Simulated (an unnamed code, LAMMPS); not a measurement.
# A frame of liquid (Rb,Li,Cs)Br from 1400 K, run at 600 K (130 atoms): a short ab initio trajectory

Aim: follow a frame of liquid (Rb,Li,Cs)Br from 1400 K, run at 600 K (130 atoms) for a short time with forces from DFT, then look at structure and electrons in the last frame.

Method: Kohn-Sham DFT, PBE, PAW (set soft_2), plane waves, in the unnamed code.

## 1. The structure

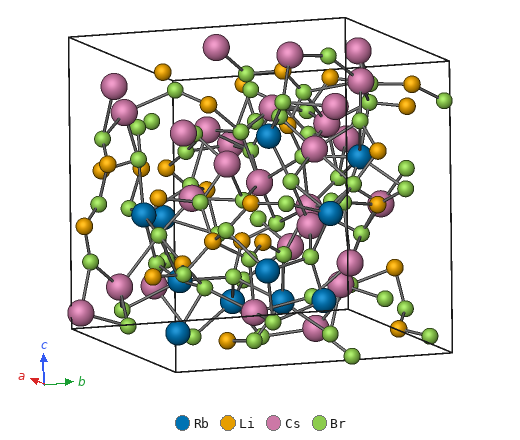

The starting structure, seen slightly off an axis (rubidium blue, lithium orange, caesium pink, bromine green). Bonds to atoms that aren't drawn are left out. Some periodic images of atoms are drawn too.

The cell holds 130 atoms: 11 Rb, 26 Li, 28 Cs and 65 Br. Cell: a = 18.583 Å, b = 18.583 Å, c = 18.583 Å, α = 90.0°, β = 90.0°, γ = 90.0°. 130 atoms (11 Rb, 26 Li, 28 Cs, 65 Br) placed at random at 2.6 g/cm³, melted at 1800 K for 10 ps at fixed volume with the Lennard-Jones and Coulomb ion parameters for SPC/E (Joung and Cheatham, J. Phys. Chem. B 112, 9020 (2008)), full charges. Snapshot at the end of a hold of 20 ps at 1400 K and fixed volume.

Before any run, some limits are plain. The network of bonds at the start is that of the classical potential that made the cell, and needn't be the one that DFT or experiment would give. The cell was made at 1400 K but the dynamics is set to 600 K: the trajectory isn't one at 1400 K. The ion parameters were fitted for water, not for melts, so the starting structure of this cell may lie well off the real melt's. The Brillouin zone is sampled at Γ only, in a cell whose shortest periodic width is 19 Å. Spin–orbit coupling is left out, which matters for the levels of the heavy elements.

## 2. The classical run that made the cell

A classical potential makes the cell.

This step: classical MD, Lennard-Jones and Coulomb ion parameters for SPC/E (Joung and Cheatham, J. Phys. Chem. B 112, 9020 (2008)), full charges (LAMMPS 22 Jul 2025 - Update 4).

in.lmp reads:

```
# melt-quench of Rb11Li26Cs28Br65
units metal
atom_style charge
boundary p p p
region box block 0 18.5827 0 18.5827 0 18.5827
create_box 4 box
mass 1 85.4678   # Rb
mass 2 6.9400   # Li
mass 3 132.9055   # Cs
mass 4 79.9040   # Br
create_atoms 1 random 11 25420 NULL overlap 2.2 maxtry 2000
create_atoms 2 random 26 25427 NULL overlap 2.2 maxtry 2000
create_atoms 3 random 28 25434 NULL overlap 2.2 maxtry 2000
create_atoms 4 random 65 25441 NULL overlap 2.2 maxtry 2000
pair_style lj/cut/coul/long 9.0
pair_modify mix arithmetic tail yes
pair_coeff 1 1 0.019302 3.0950   # Rb
pair_coeff 2 2 0.014602 1.4094   # Li
pair_coeff 3 3 0.003897 3.6010   # Cs
pair_coeff 4 4 0.001169 4.9017   # Br
set type 1 charge 1
set type 2 charge 1
set type 3 charge 1
set type 4 charge -1
kspace_style pppm 1.0e-4
neigh_modify delay 0 every 1 check yes
thermo_style custom step time temp pe press density
thermo_modify norm yes
timestep 0.002
thermo 100
min_style cg
minimize 1e-4 1e-4 200 2000
reset_timestep 0
velocity all create 1800 25421 mom yes dist gaussian
# [... 14 lines left out ...]
compute msd all msd com yes
thermo 2500
fix md all nvt temp 1400 1400 0.2
run 10000 post no
print "== T1400: mean square displacement over the hold $(c_msd[4]:%.2f) A^2"
unfix md
uncompute msd
write_dump all custom T1400.dump id type xs ys zs modify sort id
```

The run is started by

```bash
$ lmp -in in.lmp -log none -nocite
```

Numbers of over 12 decimals in the logs are rounded to 6 here.

The program printed:

```text
LAMMPS (22 Jul 2025 - Update 4)
Created orthogonal box = (0 0 0) to (18.5827 18.5827 18.5827)
Created 11 atoms
Created 26 atoms
Created 28 atoms
Created 65 atoms
PPPM initialization ...
  G vector (1/distance) = 0.30394293
  grid = 12 12 12
  estimated relative force accuracy = 7.5322258e-05
   Step          Time           Temp          PotEng         Press         Density
         0   0              0              2.6128005      453810.35      2.59699
       100   0.2            0             -3.5939015     -5400.1633      2.59699
       136   0.272          0             -3.6187289     -5230.8674      2.59699
[... 21 lines left out ...]
5000 steps with 130 atoms
   Step          Time           Temp          PotEng         Press         Density
[... 5 lines left out ...]
2500 steps with 130 atoms
   Step          Time           Temp          PotEng         Press         Density
[... 2 lines left out ...]
     12500   25             1395.8086     -3.4228192      3285.5621      2.59699
     15000   30             1385.0175     -3.4414702      48.125333      2.59699
     17500   35             1438.8546     -3.4444071      564.64764      2.59699
     18500   37             1190.8399     -3.387815       363.55856      2.59699
10000 steps with 130 atoms
== T1400: mean square displacement over the hold 79.37 A^2
```

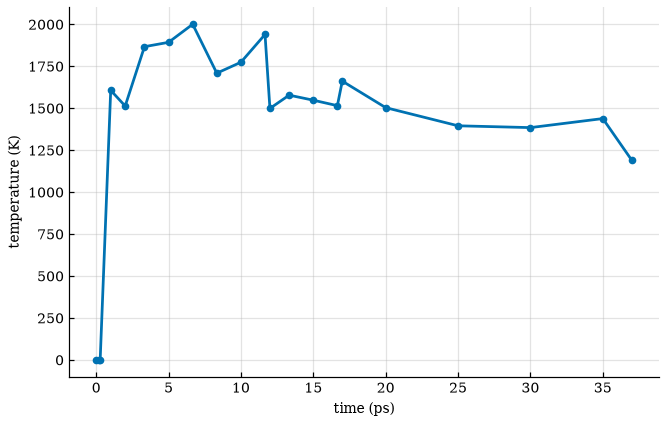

Temperature against time.

## 3. Dynamics started at 600 K

A Nosé–Hoover thermostat steers the temperature while disturbing the dynamics little. The time step is 1.0 fs.

input.yaml reads:

```yaml
crystal:
  lattice:
    - [18.5827, 0.0, 0.0]
    - [0.0, 18.5827, 0.0]
    - [0.0, 0.0, 18.5827]
  atoms:
    - { symbol: Rb, position: [0.51557, 0.21131, 0.22342] }
    - { symbol: Rb, position: [0.38412, 0.53114, 0.15] }
    - { symbol: Rb, position: [0.25552, 0.05583, 0.48865] }
    - { symbol: Rb, position: [0.88507, 0.67597, 0.6322] }
    - { symbol: Rb, position: [0.47308, 0.84983, 0.61156] }
    - { symbol: Rb, position: [0.18359, 0.27608, 0.19724] }
    - { symbol: Rb, position: [0.9216, 0.68027, 0.16453] }
    - { symbol: Rb, position: [0.63001, 0.24509, 0.02471] }
    - { symbol: Rb, position: [0.56809, 0.10294, 0.44809] }
    - { symbol: Rb, position: [0.85436, 0.88467, 0.35804] }
    - { symbol: Rb, position: [0.69696, 0.79889, 0.0886] }
    - { symbol: Li, position: [0.70301, 0.00201, 0.58675] }
    - { symbol: Li, position: [0.9395, 0.1143, 0.56554] }
    - { symbol: Li, position: [0.17466, 0.45726, 0.8622] }
    - { symbol: Li, position: [0.20778, 0.64681, 0.93666] }
    - { symbol: Li, position: [0.07002, 0.28121, 0.95892] }
    - { symbol: Li, position: [0.60872, 0.64238, 0.71289] }
    - { symbol: Li, position: [0.34956, 0.97641, 0.79474] }
    - { symbol: Li, position: [0.07057, 0.8218, 0.29348] }
    - { symbol: Li, position: [0.35257, 0.31938, 0.03447] }
    - { symbol: Li, position: [0.97131, 0.64145, 0.39195] }
    - { symbol: Li, position: [0.48928, 0.06638, 0.62218] }
    - { symbol: Li, position: [0.18546, 0.04299, 0.66976] }
    - { symbol: Li, position: [0.98953, 0.0459, 0.3498] }
    - { symbol: Li, position: [0.39309, 0.88296, 0.45727] }
    - { symbol: Li, position: [0.92668, 0.29102, 0.43971] }
    - { symbol: Li, position: [0.31712, 0.23676, 0.56233] }
    - { symbol: Li, position: [0.13284, 0.91378, 0.90644] }
    - { symbol: Li, position: [0.95772, 0.27988, 0.16551] }
    - { symbol: Li, position: [0.84227, 0.45411, 0.29326] }
    - { symbol: Li, position: [0.68177, 0.65343, 0.88811] }
    - { symbol: Li, position: [0.34793, 0.37378, 0.37352] }
    [... 92 atom lines left out ...]
    - { symbol: Br, position: [0.99055, 0.77666, 0.37834] }
    - { symbol: Br, position: [0.21945, 0.92272, 0.60508] }
    - { symbol: Br, position: [0.28397, 0.17026, 0.06804] }
    - { symbol: Br, position: [0.70528, 0.91332, 0.47874] }
    - { symbol: Br, position: [0.31095, 0.67581, 0.03975] }
    - { symbol: Br, position: [0.82015, 0.73065, 0.48302] }
kpoints:
  mp_grid: { grid: [1, 1, 1] }
hamiltonian:
  xc: pbe
scf:
  occupations: { method: gaussian, width: 0.025 }
output:
  forces: true
md:
  timestep: 1.0
  n_steps: 59
  ensemble: nvt_nose_hoover
  temperature: 600
  initial_velocities: maxwell_boltzmann
  seed: 6184
```

The run is started by

```bash
$ dft run input.yaml --threads 8 --pin off --max-ram 15872MiB --backend cpu --events-out ev --progress --plain --runs-dir out
```

The program printed:

```text
Warning: md: disabling space-group detection — thermal motion breaks the input geometry's symmetry, so no spatial operation reduces the k-mesh or symmetrises the density; time reversal is kept, so that k and −k are solved as one point where they differ and the mesh holds both, and exact exchange and, on two spinor components, a DFT+U term hold to it where the run has them: [...]
Engine: dft, aarch64-unknown-linux-gnu
Pseudopotentials: kind: paw
Pseudopotential: Rb, paw, valence charge 9, recommended cutoff 420 eV (normal), Rb.paw
Pseudopotential: Li, paw, valence charge 3, recommended cutoff 420 eV (normal), Li.paw
Pseudopotential: Cs, paw, valence charge 9, recommended cutoff 420 eV (normal), Cs.paw
Pseudopotential: Br, paw, valence charge 7, recommended cutoff 420 eV (normal), Br.paw
[... 5 lines on functional and potentials left out ...]
Crystal: 130 atoms, lattice volume = 6416.917 Å³
Basis set: ecut = 420 eV, 125183 PW (Γ), exchange–correlation on 250×250×250 points (8 copies of the dense FFT grid, shifted against one another)
Bands: 572, of which v1, the nominal top of the filled ones, is band 442 counted from 1 (441 counted from 0)
Symmetry: 1 space group operations
k-points: 1
[... 9 lines on functional and potentials left out ...]
Initial density: superposition of atomic densities (neutral atoms: chi_scale 0, normalization atom), corrected by the library's trained network
Initial wavefunctions: pseudopotential atomic-orbital guess
Functional: x = pbe(κ = 0.804, μ = 0.219515), c = pbe(β = 0.066725)
SCF iter   1: F=—  HF=-381141.075885 eV  |F-HF|=—  |Δ(HF+E_count)|=         —  Δρ=9.26e-4  dr2=2.46e-1  ethr=1.77e-3  ⟨swp⟩=8.0  Hψ=2566  notcnv=0  defer=109
preconditioner: auto → Resta (q_TF=auto, 1.961 Å⁻¹)  ε∞=2.5  [insulator: Δε(μ)=2.581 eV  Ē_g=10.507 eV  σ=0.025 eV  W_gap=1.00  n_scr=798 (ndim 8)  ℏωp=12.7 eV  f_vac=0.228  D(μ)=0.00/eV (n_scr^D=0)  ε∞_Penn≈2.5]
SCF iter   2: F=—  HF=-381140.999995 eV  |F-HF|=—  |Δ(HF+E_count)|=   7.59e-2  Δρ=4.20e-4  dr2=4.89e-2  ethr=2.78e-5  ⟨swp⟩=2.0  Hψ=1040  notcnv=0  defer=125
SCF iter   3: F=—  HF=-381140.992274 eV  |F-HF|=—  |Δ(HF+E_count)|=   7.72e-3  Δρ=1.53e-4  dr2=6.01e-3  ethr=5.53e-6  ⟨swp⟩=2.0  Hψ=857  notcnv=0  defer=125
SCF iter   4: F=—  HF=-381140.992292 eV  |F-HF|=—  |Δ(HF+E_count)|=   1.81e-5  Δρ=4.97e-5  dr2=3.92e-4  ethr=6.80e-7  ⟨swp⟩=2.0  Hψ=760  notcnv=0  defer=125
SCF iter   5: F=—  HF=-381140.992375 eV  |F-HF|=—  |Δ(HF+E_count)|=   8.28e-5  Δρ=1.50e-5  dr2=3.11e-5  ethr=4.44e-8  ⟨swp⟩=2.0  Hψ=852  notcnv=0  defer=125
SCF iter   6: F=—  HF=-381140.988076 eV  |F-HF|=—  |Δ(HF+E_count)|=   4.30e-3  Δρ=4.12e-6  dr2=2.32e-6  ethr=3.52e-9  ⟨swp⟩=2.0  Hψ=1011  notcnv=0  defer=125
SCF iter   7: F=—  HF=-381140.988078 eV  |F-HF|=—  |Δ(HF+E_count)|=   1.23e-6  Δρ=1.13e-6  dr2=1.85e-7  ethr=2.63e-10  ⟨swp⟩=3.0  Hψ=830  notcnv=0  defer=125
SCF iter   8: F=-381140.988078 eV  HF=-381140.988078 eV  |F-HF|=1.40e-9  |Δ(HF+E_count)|=   6.69e-8  Δρ=3.07e-7  dr2=1.32e-8  ethr=1.13e-11  ⟨swp⟩=4.0  Hψ=1837  notcnv=0
SCF 1 converged in 8 iterations: F = -381140.988078 eV  dr2 = 1.32e-8
  greatest PAW one-centre occupation: 1.000 electrons in one spin orbital (limit 2), on the Li atom at site 16 (counted from 0), in its partial waves of l = 0
md step     0: t =     0.00 fs  T =   600.0 K  F+E_penalty+E_count = -381140.98807761 eV  E_kin = 10.004724 eV  conserved = -381130.98335370 eV  (8 SCF iters)
[... from here on, the SCF cycles and remarks between the steps are left out ...]
md step     1: t =     1.00 fs  T =   600.6 K  F+E_penalty+E_count = -381140.99760502 eV  E_kin = 10.014249 eV  conserved = -381130.98335575 eV  (6 SCF iters)
md step     2: t =     2.00 fs  T =   601.7 K  F+E_penalty+E_count = -381141.01574028 eV  E_kin = 10.032376 eV  conserved = -381130.98336125 eV  (6 SCF iters)
md step     3: t =     3.00 fs  T =   603.3 K  F+E_penalty+E_count = -381141.04241909 eV  E_kin = 10.059038 eV  conserved = -381130.98337024 eV  (6 SCF iters)
md step     4: t =     4.00 fs  T =   605.4 K  F+E_penalty+E_count = -381141.07752732 eV  E_kin = 10.094115 eV  conserved = -381130.98338271 eV  (6 SCF iters)
md step     5: t =     5.00 fs  T =   608.0 K  F+E_penalty+E_count = -381141.12090198 eV  E_kin = 10.137441 eV  conserved = -381130.98339285 eV  (2 SCF iters)
md step     6: t =     6.00 fs  T =   611.0 K  F+E_penalty+E_count = -381141.17233326 eV  E_kin = 10.188795 eV  conserved = -381130.98340532 eV  (3 SCF iters)
md step     7: t =     7.00 fs  T =   614.6 K  F+E_penalty+E_count = -381141.23156778 eV  E_kin = 10.247908 eV  conserved = -381130.98342360 eV  (2 SCF iters)
md step     8: t =     8.00 fs  T =   618.6 K  F+E_penalty+E_count = -381141.29831275 eV  E_kin = 10.314478 eV  conserved = -381130.98344433 eV  (3 SCF iters)
md step     9: t =     9.00 fs  T =   623.0 K  F+E_penalty+E_count = -381141.37223991 eV  E_kin = 10.388161 eV  conserved = -381130.98346843 eV  (2 SCF iters)
md step    10: t =    10.00 fs  T =   627.8 K  F+E_penalty+E_count = -381141.45298977 eV  E_kin = 10.468582 eV  conserved = -381130.98349552 eV  (6 SCF iters)
md step    11: t =    11.00 fs  T =   633.0 K  F+E_penalty+E_count = -381141.54017421 eV  E_kin = 10.555338 eV  conserved = -381130.98352216 eV  (2 SCF iters)
md step    12: t =    12.00 fs  T =   638.6 K  F+E_penalty+E_count = -381141.63337758 eV  E_kin = 10.647991 eV  conserved = -381130.98355001 eV  (3 SCF iters)
md step    13: t =    13.00 fs  T =   644.5 K  F+E_penalty+E_count = -381141.73215537 eV  E_kin = 10.746072 eV  conserved = -381130.98358029 eV  (2 SCF iters)
md step    14: t =    14.00 fs  T =   650.6 K  F+E_penalty+E_count = -381141.83603077 eV  E_kin = 10.849080 eV  conserved = -381130.98361374 eV  (3 SCF iters)
md step    15: t =    15.00 fs  T =   657.1 K  F+E_penalty+E_count = -381141.94448856 eV  E_kin = 10.956473 eV  conserved = -381130.98365168 eV  (2 SCF iters)
md step    16: t =    16.00 fs  T =   663.7 K  F+E_penalty+E_count = -381142.05696834 eV  E_kin = 11.067662 eV  conserved = -381130.98369413 eV  (3 SCF iters)
md step    17: t =    17.00 fs  T =   670.6 K  F+E_penalty+E_count = -381142.17285599 eV  E_kin = 11.182000 eV  conserved = -381130.98374270 eV  (2 SCF iters)
md step    18: t =    18.00 fs  T =   677.6 K  F+E_penalty+E_count = -381142.29147720 eV  E_kin = 11.298785 eV  conserved = -381130.98379567 eV  (3 SCF iters)
md step    19: t =    19.00 fs  T =   684.7 K  F+E_penalty+E_count = -381142.41209215 eV  E_kin = 11.417242 eV  conserved = -381130.98385415 eV  (2 SCF iters)
md step    20: t =    20.00 fs  T =   691.9 K  F+E_penalty+E_count = -381142.53389521 eV  E_kin = 11.536531 eV  conserved = -381130.98391852 eV  (6 SCF iters)
md step    21: t =    21.00 fs  T =   699.0 K  F+E_penalty+E_count = -381142.65601958 eV  E_kin = 11.655749 eV  conserved = -381130.98398846 eV  (3 SCF iters)
md step    22: t =    22.00 fs  T =   706.1 K  F+E_penalty+E_count = -381142.77754967 eV  E_kin = 11.773954 eV  conserved = -381130.98405533 eV  (2 SCF iters)
md step    23: t =    23.00 fs  T =   713.1 K  F+E_penalty+E_count = -381142.89754184 eV  E_kin = 11.890163 eV  conserved = -381130.98412144 eV  (3 SCF iters)
[...]
md step    52: t =    52.00 fs  T =   827.3 K  F+E_penalty+E_count = -381145.24271712 eV  E_kin = 13.795516 eV  conserved = -381130.98446758 eV  (2 SCF iters)
md step    53: t =    53.00 fs  T =   829.4 K  F+E_penalty+E_count = -381145.30797725 eV  E_kin = 13.830592 eV  conserved = -381130.98444573 eV  (3 SCF iters)
md step    54: t =    54.00 fs  T =   831.3 K  F+E_penalty+E_count = -381145.37106578 eV  E_kin = 13.862372 eV  conserved = -381130.98439798 eV  (2 SCF iters)
md step    55: t =    55.00 fs  T =   833.1 K  F+E_penalty+E_count = -381145.43282397 eV  E_kin = 13.891697 eV  conserved = -381130.98432702 eV  (3 SCF iters)
md step    56: t =    56.00 fs  T =   834.8 K  F+E_penalty+E_count = -381145.49444009 eV  E_kin = 13.919752 eV  conserved = -381130.98424277 eV  (2 SCF iters)
md step    57: t =    57.00 fs  T =   836.5 K  F+E_penalty+E_count = -381145.55735382 eV  E_kin = 13.947976 eV  conserved = -381130.98415128 eV  (3 SCF iters)
md step    58: t =    58.00 fs  T =   838.3 K  F+E_penalty+E_count = -381145.62308465 eV  E_kin = 13.977883 eV  conserved = -381130.98406172 eV  (2 SCF iters)
md step    59: t =    59.00 fs  T =   840.3 K  F+E_penalty+E_count = -381145.69300606 eV  E_kin = 14.010827 eV  conserved = -381130.98399677 eV  (6 SCF iters)
SCF converged after 6 iterations
Free energy (F): -381145.693006 eV
Harris-Foulkes:  -381145.693006 eV  (|F-HF|=6.52e-9)
Internal energy: -381145.693006 eV  (E = F + TS)
E sigma→0 (E₀):  -381145.693006 eV
Fermi energy:    1.836887 eV
--- Per-component energies (eV) ---
  E_band       = -7930.224854
  E_kinetic    = 15364.208172
  E_local      = -45646.394758  (includes V_loc(G=0)·N_el)
  E_nonlocal   = 6448.731621
  E_hartree    = 15076.593991
  E_xc         = -23825.501490
  E_vxc        = -12180.896060  (∫ρ·V_xc dr)
  E_paw        = -317240.723219  (= ΣΔE_a)
  E_vpaw       = -2069.064740  (= ΣTr[D̂ρ^β])
  E_aug_tail   = 0.000294  (compensation charges beyond the density's cutoff)
  E_ewald      = -31322.607618
  E_smearing   = -0.000000  (= −TS)
  E_closure    = -0.000000  (closes the sum)
  Σ components = -381145.693006   (vs F -381145.693006, Δ=0.00e0)
--- Forces (eV/Å), atoms counted from 1 ---
  atom   1  Rb    -0.00893631     0.07231654    -0.13161438
  atom   2  Rb     0.13878524    -0.04386700     0.27186578
  atom   3  Rb     0.01634235     0.48729414    -0.34903752
  atom   4  Rb    -0.15093869    -0.13197697     0.26585671
  atom   5  Rb    -0.13374658     0.35281292    -0.02230618
  atom   6  Rb     0.05601825    -0.10983207    -0.01379078
  atom   7  Rb     0.09241910     0.22204218    -0.26486810
  atom   8  Rb     0.20684375    -0.09885982     0.25605088
  atom   9  Rb     0.28875559     0.07680903    -0.15711440
  atom  10  Rb     0.29721103     0.45239095     0.24013975
  atom  11  Rb     0.25391199    -0.12660519    -0.42109345
  atom  12  Li    -0.02450341     0.30079545    -0.65930457
  atom  13  Li     0.51982074     0.25740877     0.55827948
  atom  14  Li    -0.61491805    -0.47659336    -0.09332748
[...]
atom 129  Br     0.41689198    -0.50536864     0.31943156
  atom 130  Br     0.28291954    -0.45385256    -0.21625200
  max |Σ_I F_I| component: 5.71e-5 eV/Å
--- MD trajectory: 59 steps, t = 0.0 → 59.0 fs ---
  final state: T = 840.3 K   F+E_penalty+E_count = -381145.69300606 eV   E_kin = 14.010827 eV
  conserved energy: peak-to-peak 1.114e-3 eV (8.568e-6 eV/atom) over 59.0 fs
```

Run time: 27 min. Hardware: 8 threads of Arm Neoverse V2, shared host; peak memory 9.2 GiB; 3.4 h of CPU time.

In the SCF lines HF is the Harris–Foulkes energy and dr2 the Hartree energy of the density residual, in eV; the loop may stop once dr2 is under the threshold and the program's other checks hold. Hψ counts applications of the Hamiltonian.

The program notes that it switched symmetry off.

The trajectory, sampled:

```tsv
time (fs)	T (K)	potential (meV/atom)	conserved (meV/atom)
0.0	600	0.0	0.00
4.0	605	-0.7	0.00
8.0	619	-2.4	0.00
12.0	639	-5.0	0.00
16.0	664	-8.2	0.00
20.0	692	-11.9	0.00
24.0	720	-15.6	-0.01
28.0	744	-18.9	-0.01
31.0	759	-20.9	-0.01
35.0	774	-23.2	-0.01
39.0	787	-25.3	-0.01
43.0	800	-27.5	-0.01
47.0	814	-29.9	-0.01
51.0	825	-32.2	-0.01
55.0	833	-34.2	-0.01
59.0	840	-36.2	0.00
```

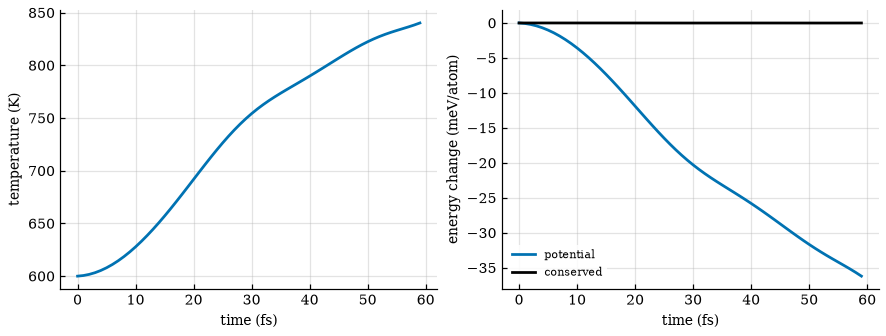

Temperature and energies against time.

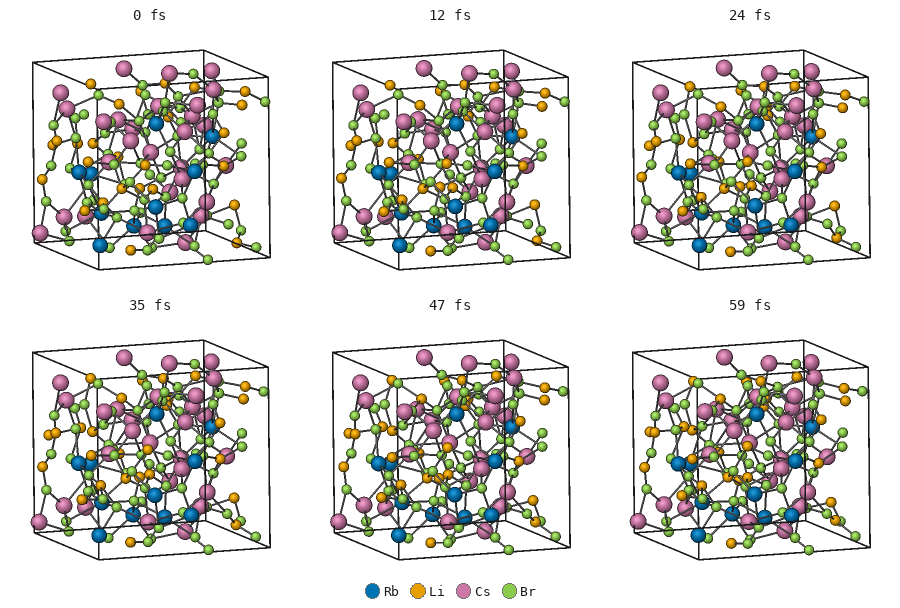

6 frames of the run. Bonds to atoms that aren't drawn are left out.

Mean square displacement from the first frame to the last: Rb 0.063 Å², Li 0.57 Å², Cs 0.052 Å², Br 0.066 Å².

Mean square displacement against time lag:

```tsv
time lag (fs)	Br (Å²)	Cs (Å²)	Li (Å²)	Rb (Å²)
1.0	2.1e-5	1.6e-5	2.9e-4	1.9e-5
4.0	3.3e-4	2.6e-4	0.00460	3.0e-4
8.0	0.00133	0.00104	0.0183	0.00121
11.0	0.00251	0.00196	0.0343	0.00228
15.0	0.00466	0.00365	0.0628	0.00424
19.0	0.00744	0.00584	0.0985	0.00680
22.0	0.00995	0.00781	0.130	0.00910
26.0	0.0138	0.0109	0.175	0.0127
30.0	0.0183	0.0144	0.225	0.0169
```

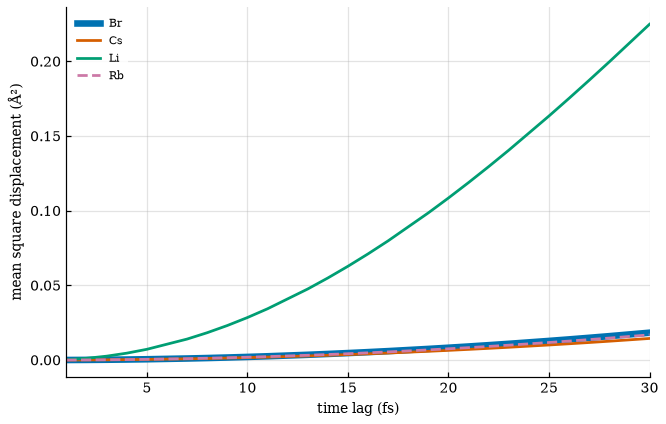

Mean square displacement against time lag.

Over the second half of 59 fs the temperature averages 803 K, rising from about 766 to 835 K (means over the first and last quarter of that half). The conserved energy stays within 0.0086 meV/atom, peak to peak. From first frame to last Li has the largest mean square displacement, 0.57 Å² at the end; the farthest move is 1.34 Å. The mean temperature of 803 K lies well off the 600 K of the input, so the thermostat hasn't yet brought the run to equilibrium. The run spans 0.06 ps, too short for its means to be equilibrium values.

[end of part 1 of 2]

[Logs are printed without paths, hosts, clocks, repeated set-up lines and the standing remarks that a program may print on its own settings, such as how far it seeks lower states.]

[Hosts, paths, dates, database ids (printed as entryN), source tags and the programs' standing remarks are cut or masked in the printed files.]
